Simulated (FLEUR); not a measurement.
# MnCO3 (Rhodochrosite): parallel and opposed starts, part 2 of 2

Wanted: the moments of MnCO3 (Rhodochrosite) and the energy of each order that was tried.

FLEUR MaX-R8.1; PBE with U = 4 eV on Mn d; all-electron FLAPW, Dirac cores, scalar-relativistic bands.

So far. Step 2 (Run 1 (ferro ++)): After 16 cycles the largest moment stands at 4.78 μB.

## Step 3: Run 2 (antiferro +-)

Reversing part of the moments tests the sign of the couplings between them.

Input file inp.xml:

```
<?xml version="1.0" encoding="UTF-8" standalone="no"?>
<fleurInput fleurInputVersion="0.39">
   <comment>
      MnCO3
   </comment>
   <calculationSetup>
      <cutoffs Kmax="4.4" Gmax="13.2" GmaxXC="13.2" numbands="0"/>
      <scfLoop itmax="120" minDistance="0.0001" maxIterBroyd="15" imix="Anderson" alpha="0.05" precondParam="0.0" spinf="2.0" sdNocoIR="T"/>
      <coreElectrons ctail="T" frcor="F" kcrel="0" coretail_lmax="0"/>
      <xcFunctional name="pbe" relativisticCorrections="F"/>
      <magnetism jspins="2"/>
      <soc l_soc="F" theta="0.0" phi="0.0" spav="F"/>
      <expertModes spex="0" secvar="F"/>
      <geometryOptimization l_f="F" forcealpha="1.0" forcemix="BFGS" epsdisp="0.00001" epsforce="0.00001"/>
      <ldaU l_linMix="F" mixParam="0.05" spinf="1.0"/>
   </calculationSetup>
   <cell>
      <bzIntegration valenceElectrons="74.0" mode="hist" fermiSmearingEnergy="0.00183747">
         <kPointListSelection listName="default-1"/>
         <xi:include xmlns:xi="http://www.w3.org/2001/XInclude" href="kpts.xml"> </xi:include>
      </bzIntegration>
      <xi:include xmlns:xi="http://www.w3.org/2001/XInclude" href="sym.xml"> </xi:include>
      <bulkLattice scale="1.0">
         <bravaisMatrix>
            <row-1>    4.5098313963201049     2.6037523706661934     9.8530320136644001</row-1>
            <row-2>   -4.5098313963201049     2.6037523706661934     9.8530320136644001</row-2>
            <row-3>    0.0000000000000000    -5.2075047413323867     9.8530320136644001</row-3>
         </bravaisMatrix>
      </bulkLattice>
   </cell>
   <atomSpecies>
      <species name="Manganese 4.501" element="Mn" atomicNumber="25">
         <mtSphere radius="2.8" gridPoints="925" logIncrement="0.013"/>
         <atomicCutoffs lmax="10" lnonsphr="8"/>
         <electronConfig flipSpins="F">
            <coreConfig>(1s1/2) (2s1/2) (2p1/2) (2p3/2)</coreConfig>
            <valenceConfig>(3s1/2) (3p1/2) (3p3/2) (4s1/2) (3d3/2) (3d5/2)</valenceConfig>
            <stateOccupation state="(3d3/2)" spinUp="1.7505" spinDown="0.2495"/>
            <stateOccupation state="(3d5/2)" spinUp="3.0" spinDown="0.0"/>
         </electronConfig>
         <energyParameters s="4" p="4" d="3" f="4"/>
         <ldaU l="2" U="4.0" J="0.0" l_amf="F"/>
         <lo type="SCLO" l="0" n="3" eDeriv="0"/>
         <lo type="SCLO" l="1" n="3" eDeriv="0"/>
      </species>
      <species name="Manganese -4.501" element="Mn" atomicNumber="25">
         <mtSphere radius="2.8" gridPoints="925" logIncrement="0.013"/>
         <atomicCutoffs lmax="10" lnonsphr="8"/>
         <electronConfig flipSpins="F">
            <coreConfig>(1s1/2) (2s1/2) (2p1/2) (2p3/2)</coreConfig>
            <valenceConfig>(3s1/2) (3p1/2) (3p3/2) (4s1/2) (3d3/2) (3d5/2)</valenceConfig>
            <stateOccupation state="(3d3/2)" spinUp="0.2495" spinDown="1.7505"/>
            <stateOccupation state="(3d5/2)" spinUp="0.0" spinDown="3.0"/>
         </electronConfig>
         <energyParameters s="4" p="4" d="3" f="4"/>
         <ldaU l="2" U="4.0" J="0.0" l_amf="F"/>
         <lo type="SCLO" l="0" n="3" eDeriv="0"/>
         <lo type="SCLO" l="1" n="3" eDeriv="0"/>
      </species>
      <species name="Carbon (C)" element="C" atomicNumber="6">
         <mtSphere radius="1.19" gridPoints="395" logIncrement="0.025"/>
         <atomicCutoffs lmax="6" lnonsphr="4"/>
         <electronConfig flipSpins="F">
            <coreConfig>(1s1/2)</coreConfig>
            <valenceConfig>(2s1/2) (2p1/2) (2p3/2)</valenceConfig>
            <stateOccupation state="(2p1/2)" spinUp="0.333333" spinDown="0.333333"/>
            <stateOccupation state="(2p3/2)" spinUp="0.666667" spinDown="0.666667"/>
         </electronConfig>
         <energyParameters s="2" p="2" d="3" f="4"/>
      </species>
      <species name="Oxygen (O)" element="O" atomicNumber="8">
         <mtSphere radius="1.19" gridPoints="395" logIncrement="0.026"/>
         <atomicCutoffs lmax="6" lnonsphr="4"/>
         <electronConfig flipSpins="F">
            <coreConfig>(1s1/2)</coreConfig>
            <valenceConfig>(2s1/2) (2p1/2) (2p3/2)</valenceConfig>
            <stateOccupation state="(2p1/2)" spinUp="0.666667" spinDown="0.666667"/>
            <stateOccupation state="(2p3/2)" spinUp="1.333333" spinDown="1.333333"/>
         </electronConfig>
         <energyParameters s="2" p="2" d="3" f="4"/>
      </species>
   </atomSpecies>
   <atomGroups>
      <atomGroup species="Manganese 4.501">
         <relPos label="                   1">.0000000000 .0000000000 .0000000000</relPos>
         <force calculate="T" relaxXYZ="TTT"/>
      </atomGroup>
      <atomGroup species="Manganese -4.501">
         <relPos label="                   2">1.000/2.000 1.000/2.000 1.000/2.000</relPos>
         <force calculate="T" relaxXYZ="TTT"/>
      </atomGroup>
      <atomGroup species="Carbon (C)">
         <relPos label="                   3">1.000/4.000 1.000/4.000 1.000/4.000</relPos>
         <relPos label="                   4">-1.000/4.000 -1.000/4.000 -1.000/4.000</relPos>
         <force calculate="T" relaxXYZ="TTT"/>
      </atomGroup>
      <atomGroup species="Oxygen (O)">
         <relPos label="                   5">-.4805000000 -.0195000000 1.000/4.000</relPos>
         <relPos label="                   6">1.000/4.000 -.4805000000 -.0195000000</relPos>
         <relPos label="                   7">-.0195000000 1.000/4.000 -.4805000000</relPos>
         <relPos label="                   8">.4805000000 .0195000000 -1.000/4.000</relPos>
         <relPos label="                   9">-1.000/4.000 .4805000000 .0195000000</relPos>
         <relPos label="                  10">.0195000000 -1.000/4.000 .4805000000</relPos>
         <force calculate="T" relaxXYZ="TTT"/>
      </atomGroup>
   </atomGroups>
   <output dos="F" band="F" slice="F">
      <bandDOS minEnergy="-.5*Htr" maxEnergy="0.5*Htr" sigma="0.015" storeEVData="T"/>
      <plotting iplot="0" polar="F">
         <plot TwoD="T" vec1="  1.0  0.0  0.0" vec2="  0.0  1.0  0.0" vec3="  0.0  0.0  1.0" zero="  0.0  0.0  0.0" file="plot"/>
      </plotting>
      <moessbauerParams electricFieldGradient="F" isomerShift="F" coreHyperfine="F" valenceHyperfine="F"/>
   </output>
</fleurInput>
```

Input file crystal.txt:

```
MnCO3
&input film=F cartesian=F /
2.38649999998  1.37784641741  5.21400000000
-2.38649999998  1.37784641741  5.21400000000
0.00000000000  -2.75569283482  5.21400000000
1.8897261246
1.0 1.0 1.0

10
25 0.00000000000  0.00000000000  0.00000000000 : 4.501
25 0.50000000000  0.50000000000  0.50000000000 : -4.501
6 0.25000000000  0.25000000000  0.25000000000
6 0.75000000000  0.75000000000  0.75000000000
8 0.51950000000  0.98050000000  0.25000000000
8 0.25000000000  0.51950000000  0.98050000000
8 0.98050000000  0.25000000000  0.51950000000
8 0.48050000000  0.01950000000  0.75000000000
8 0.75000000000  0.48050000000  0.01950000000
8 0.01950000000  0.75000000000  0.48050000000

&kpt div1=6 div2=6 div3=6 gamma=T /
```

Command:

```sh
> OMP_NUM_THREADS=1 inpgen -f crystal.txt > inpgen.log  # inp.xml is then edited as shown
> OMP_NUM_THREADS=1 mpirun -n 4 fleur_MPI > fleur.log
```

Output:

```text
[banner, memory and clock lines left out]
Welcome to FLEUR        (www.flapw.de)
      MaX-Release 8.1          (www.max-centre.eu)

 ========== k-point set info ==========
 Selected k-point list: default-1
 k-point list type: mesh
 6 x 6 x 6
 Number of k points: 40

 ------------Calculation Setup---------------------------
 Number of PE/node        :            4
 Number of OMP-threads    :            1
 k-points in parallel     :            4
 pe's per k-point         :            1
 No of k-point loops      :           10
 Eigenvalue solver        :       lapack
 Number of basis functions:         1079
 Approximate size of matrices (H+S) per k-point:         0.017 GB
 no density matrix found ... skipping LDA+U
Nuclear radius smaller than smallest radial mesh point for atom type 3 -- skipping its core isomer shift
 Reset of history
 Iteration:     1   Distance:      23.16977742 me/bohr^3
Nuclear radius smaller than smallest radial mesh point for atom type 3 -- skipping its core isomer shift
 Iteration:     2   Distance:      21.38698060 me/bohr^3
Nuclear radius smaller than smallest radial mesh point for atom type 3 -- skipping its core isomer shift
 Iteration:     3   Distance:      19.58987181 me/bohr^3
Nuclear radius smaller than smallest radial mesh point for atom type 3 -- skipping its core isomer shift
 Iteration:     4   Distance:      10.86371288 me/bohr^3
Nuclear radius smaller than smallest radial mesh point for atom type 3 -- skipping its core isomer shift
 Iteration:     5   Distance:       5.80138001 me/bohr^3
Nuclear radius smaller than smallest radial mesh point for atom type 3 -- skipping its core isomer shift
 Iteration:     6   Distance:       2.09675518 me/bohr^3
Nuclear radius smaller than smallest radial mesh point for atom type 3 -- skipping its core isomer shift
 Iteration:     7   Distance:       0.63651276 me/bohr^3
Nuclear radius smaller than smallest radial mesh point for atom type 3 -- skipping its core isomer shift
 Iteration:     8   Distance:       0.36792513 me/bohr^3
Nuclear radius smaller than smallest radial mesh point for atom type 3 -- skipping its core isomer shift
 Iteration:     9   Distance:       0.07543396 me/bohr^3
Nuclear radius smaller than smallest radial mesh point for atom type 3 -- skipping its core isomer shift
 Iteration:    10   Distance:       0.03439268 me/bohr^3
Nuclear radius smaller than smallest radial mesh point for atom type 3 -- skipping its core isomer shift
 Iteration:    11   Distance:       0.01331589 me/bohr^3
Nuclear radius smaller than smallest radial mesh point for atom type 3 -- skipping its core isomer shift
 Iteration:    12   Distance:       0.00777419 me/bohr^3
Nuclear radius smaller than smallest radial mesh point for atom type 3 -- skipping its core isomer shift
 Iteration:    13   Distance:       0.00218700 me/bohr^3
Nuclear radius smaller than smallest radial mesh point for atom type 3 -- skipping its core isomer shift
 Iteration:    14   Distance:       0.00045173 me/bohr^3
Nuclear radius smaller than smallest radial mesh point for atom type 3 -- skipping its core isomer shift
 Iteration:    15   Distance:       0.00056274 me/bohr^3
Nuclear radius smaller than smallest radial mesh point for atom type 3 -- skipping its core isomer shift
 Iteration:    16   Distance:       0.00005935 me/bohr^3

 ********************************************************************
 Run finished successfully
 Stop message:
   all done
 ********************************************************************

--- out.xml (last complete iteration) ---
<iteration numberForCurrentRun="   16" overallNumber="   16">
         [... left out ...]
         <bandgap value="4.1999723081" units="eV"/>
         <sumValenceSingleParticleEnergies value="3.3431651210" units="Htr"/>
         <FermiEnergy value="0.6905464163" units="Htr"/>
         <valenceDensity>
            <mtCharges spin="1">
               <mtCharge atomType="1" total="9.6595660" s="1.1972899" p="3.2796942" d="5.0389958" f="0.0856055"/>
               <mtCharge atomType="2" total="4.8954334" s="1.1656635" p="3.2517490" d="0.3313287" f="0.0868501"/>
               <mtCharge atomType="3" total="0.7796342" s="0.2458441" p="0.5009264" d="0.0282758" f="0.0034797"/>
               <mtCharge atomType="4" total="1.8468455" s="0.5675364" p="1.2736467" d="0.0048971" f="0.0006361"/>
            </mtCharges>
            <mtCharges spin="2">
               <mtCharge atomType="1" total="4.8954334" s="1.1656635" p="3.2517490" d="0.3313287" f="0.0868501"/>
               <mtCharge atomType="2" total="9.6595660" s="1.1972899" p="3.2796942" d="5.0389958" f="0.0856055"/>
               <mtCharge atomType="3" total="0.7796342" s="0.2458441" p="0.5009264" d="0.0282758" f="0.0034797"/>
               <mtCharge atomType="4" total="1.8468455" s="0.5675364" p="1.2736467" d="0.0048971" f="0.0006361"/>
            </mtCharges>
            <spinDependentCharge spin="1" total="37.0000000" interstitial="9.8046590" mtSpheres="27.1953410"/>
            <spinDependentCharge spin="2" total="37.0000000" interstitial="9.8046590" mtSpheres="27.1953410"/>
            <totalCharge value="74.0000000000"/>
         </valenceDensity>
         [... left out ...]
         <magneticMomentsInMTSpheres units="muBohr">
            <globalMagMoment atomType="1" vec="0.00000   0.00000   4.76413"/>
            <localMagMoment atomType="1" vec="0.00000   0.00000   4.76413"/>
            <globalMagMoment atomType="2" vec="0.00000   0.00000  -4.76413"/>
            <localMagMoment atomType="2" vec="0.00000   0.00000  -4.76413"/>
            <globalMagMoment atomType="3" vec="0.00000   0.00000   0.00000"/>
            <localMagMoment atomType="3" vec="0.00000   0.00000   0.00000"/>
            <globalMagMoment atomType="4" vec="0.00000   0.00000   0.00000"/>
            <localMagMoment atomType="4" vec="0.00000   0.00000   0.00000"/>
         </magneticMomentsInMTSpheres>
         [... left out ...]
         <totalEnergy value="    -2844.7666722174" units="Htr">
            <sumOfEigenvalues value="    -1560.4930037231">
               <coreElectrons value="-1563.8361688441"/>
               <valenceElectrons value="3.3431651210"/>
            </sumOfEigenvalues>
            <densityCoulombPotentialIntegral value="-4215.5295334445"/>
            <densityEffectivePotentialIntegral value="-4431.3625381817"/>
            <chargeDenXCDenIntegral value="-166.8857896676"/>
            <FockExchangeEnergyValence value="0.0000000000"/>
            <FockExchangeEnergyCore value="0.0000000000"/>
         [... left out ...]
            <dftUCorrection value="-0.7527628741"/>
            <tkbTimesEntropy value="0.0000000000"/>
            <freeEnergy value="-2844.7666722174"/>
            <extrapolationTo0K value="-2844.7666722174"/>
         </totalEnergy>
         [... left out ...]
         <ldaUDensityMatrixConvergence>
            <distance spin="1" distance="0.000001"/>
            <distance spin="2" distance="0.000001"/>
         </ldaUDensityMatrixConvergence>
         <densityConvergence units="me/bohr^3">
            <chargeDensity spin="1" distance="0.0000371194"/>
            <chargeDensity spin="2" distance="0.0000371194"/>
            <overallChargeDensity distance="0.0000593457"/>
            <spinDensity distance="0.0000446035"/>
         </densityConvergence>
      </iteration>
```

It took 1.9 min on 4 MPI ranks of Intel Xeon 6975P-C (Granite Rapids), shared host; peak memory 0.66 GiB; 7.8 min of CPU time.

Spin moment in the muffin-tin sphere by atom:

```
atom  spin moment in the muffin-tin sphere (μB)
 Mn1                                       4.76
 Mn2                                      -4.76
  C3                                       0.00
  C4                                       0.00
  O5                                       0.00
  O6                                       0.00
  O7                                       0.00
  O8                                       0.00
  O9                                       0.00
 O10                                       0.00
```

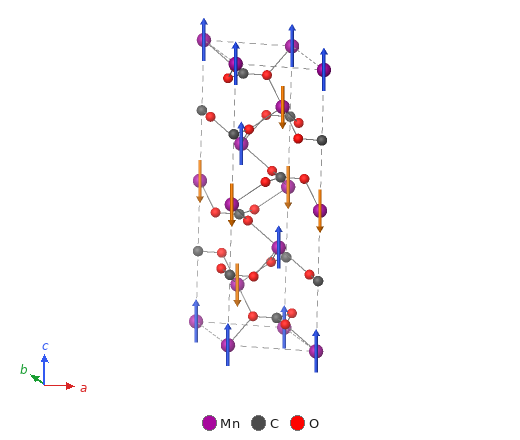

Spin moment in the muffin-tin sphere as arrows, the longest 4.76 μB. Up and down stand for the sign. Arrows give size and sign along the axis of quantisation, drawn up and down the page. The two directions have two colours. Bonds to atoms that aren't drawn are left out. Some periodic images of atoms are drawn too.

Numbers from this step:

```yaml
free_energy: -77410.0447 eV
program_s_band_gap_on_this_mesh_in_a_metal_only_a_level_spacing: 4.200 eV
magnetization: 0 μB
final_state: antiferromagnetic
```

It lies 11.2 meV a seeded atom under the first start, and its largest moment is 4.76 μB against 4.78 μB.

## Step 4: Start 3: no spin polarisation

A spinless run shows what the cell costs with no moments; under a U that can hold a penalty on part-filled orbitals beside the lost exchange.

Edit inp.xml of step 3 so:

```diff
@@ -10,3 +10,3 @@
       <xcFunctional name="pbe" relativisticCorrections="F"/>
-      <magnetism jspins="2"/>
+      <magnetism jspins="1"/>
       <soc l_soc="F" theta="0.0" phi="0.0" spav="F"/>
@@ -31,3 +31,3 @@
    <atomSpecies>
-      <species name="Manganese 4.501" element="Mn" atomicNumber="25">
+      <species name="Manganese (Mn)" element="Mn" atomicNumber="25">
          <mtSphere radius="2.8" gridPoints="925" logIncrement="0.013"/>
@@ -37,18 +37,4 @@
             <valenceConfig>(3s1/2) (3p1/2) (3p3/2) (4s1/2) (3d3/2) (3d5/2)</valenceConfig>
-            <stateOccupation state="(3d3/2)" spinUp="1.7505" spinDown="0.2495"/>
-            <stateOccupation state="(3d5/2)" spinUp="3.0" spinDown="0.0"/>
-         </electronConfig>
-         <energyParameters s="4" p="4" d="3" f="4"/>
-         <ldaU l="2" U="4.0" J="0.0" l_amf="F"/>
-         <lo type="SCLO" l="0" n="3" eDeriv="0"/>
-         <lo type="SCLO" l="1" n="3" eDeriv="0"/>
-      </species>
-      <species name="Manganese -4.501" element="Mn" atomicNumber="25">
-         <mtSphere radius="2.8" gridPoints="925" logIncrement="0.013"/>
-         <atomicCutoffs lmax="10" lnonsphr="8"/>
-         <electronConfig flipSpins="F">
-            <coreConfig>(1s1/2) (2s1/2) (2p1/2) (2p3/2)</coreConfig>
-            <valenceConfig>(3s1/2) (3p1/2) (3p3/2) (4s1/2) (3d3/2) (3d5/2)</valenceConfig>
-            <stateOccupation state="(3d3/2)" spinUp="0.2495" spinDown="1.7505"/>
-            <stateOccupation state="(3d5/2)" spinUp="0.0" spinDown="3.0"/>
+            <stateOccupation state="(3d3/2)" spinUp="1.000000" spinDown="1.000000"/>
+            <stateOccupation state="(3d5/2)" spinUp="1.500000" spinDown="1.500000"/>
          </electronConfig>
@@ -83,7 +69,4 @@
    <atomGroups>
-      <atomGroup species="Manganese 4.501">
+      <atomGroup species="Manganese (Mn)">
          <relPos label="                   1">.0000000000 .0000000000 .0000000000</relPos>
-         <force calculate="T" relaxXYZ="TTT"/>
-      </atomGroup>
-      <atomGroup species="Manganese -4.501">
          <relPos label="                   2">1.000/2.000 1.000/2.000 1.000/2.000</relPos>
```

Edit crystal.txt of step 3 so:

```diff
@@ -9,4 +9,4 @@
 10
-25 0.00000000000  0.00000000000  0.00000000000 : 4.501
-25 0.50000000000  0.50000000000  0.50000000000 : -4.501
+25 0.00000000000  0.00000000000  0.00000000000
+25 0.50000000000  0.50000000000  0.50000000000
 6 0.25000000000  0.25000000000  0.25000000000
```

Output:

```text
[banner, memory and clock lines left out]
Welcome to FLEUR        (www.flapw.de)
      MaX-Release 8.1          (www.max-centre.eu)

 ========== k-point set info ==========
 Selected k-point list: default-1
 k-point list type: mesh
 6 x 6 x 6
 Number of k points: 32

 [... set-up left out ...]
 no density matrix found ... skipping LDA+U
Nuclear radius smaller than smallest radial mesh point for atom type 2 -- skipping its core isomer shift
 Reset of history
 Iteration:     1   Distance:      33.82352159 me/bohr^3
[...]
<sumOfEigenvalues value="    -1561.2212820855">
               <coreElectrons value="-1564.6464216963"/>
               <valenceElectrons value="3.4251396108"/>
            </sumOfEigenvalues>
         [... left out ...]
            <freeEnergy value="-2844.4209982299"/>
            <extrapolationTo0K value="-2844.4190867984"/>
         </totalEnergy>
         [... left out ...]
         <ldaUDensityMatrixConvergence>
            <distance spin="1" distance="0.000005"/>
         </ldaUDensityMatrixConvergence>
         <densityConvergence units="me/bohr^3">
            <chargeDensity spin="1" distance="0.0000537759"/>
         </densityConvergence>
      </iteration>
```

Run time: 86 s. Hardware: 4 MPI ranks; peak memory 0.45 GiB; 5.7 min of CPU time.

This step gave:

| Quantity | Value |
| --- | --- |
| free energy | -77400.6384 eV |
| program's band gap on this mesh (in a metal only a level spacing) | 0.01180 eV |
| final state | non-magnetic (no spin polarisation) |

It lies 4692 meV a seeded atom over the first start.

## Step 5: Ranking

Free energies are divided by the number of seeded atoms.

Orders:

```csv
start,final state,typed order kept,energy over the lowest (meV a seeded atom),largest sphere moment (μB),net moment (μB a primitive cell),mesh matched,CPU time (s)
ferro ++,ferromagnetic,yes,11.2,4.78,10,yes,361.9
antiferro +-,antiferromagnetic,yes,0,4.764,0,yes,465.8
no spin polarisation,non-magnetic,-,4703,0,0,yes,341.3
```

## Step 6: Outcome

| Quantity | Value |
| --- | --- |
| lowest state found | antiferromagnetic (typed antiferro +-) |
| largest site spin moment | 4.76 μB |
| next finished state | ferromagnetic, 11.2 meV a seeded atom higher |
| spinless run over the lowest (under a U no clean measure of the moments) | 4703 meV a seeded atom |

In words: The lowest state found is antiferromagnetic, reached from the start antiferro +-, with moments up to 4.76 μB. The next finished state costs 11 meV a seeded atom. Under a U a spinless run can be left with part-filled orbitals, which the U penalises, or fall into a low-spin state, so its energy is no clean measure of what the moments gain. This is the lowest of 3 finished starts, no proof of the ground state.

[Logs and program files are shortened in this print: banners, set-up blocks, solver, clock and traceback lines can be left out without a mark of their own.]

[Logs are printed without paths, hosts, clocks, repeated set-up lines and the standing remarks that a program may print on its own settings, such as how far it seeks lower states.]

[Hosts, paths, dates, database ids (printed as entryN), source tags and the programs' standing remarks are cut or masked in the printed files.]

[Where a cell is said to come from a database of computed structures, the database is the Materials Project.]
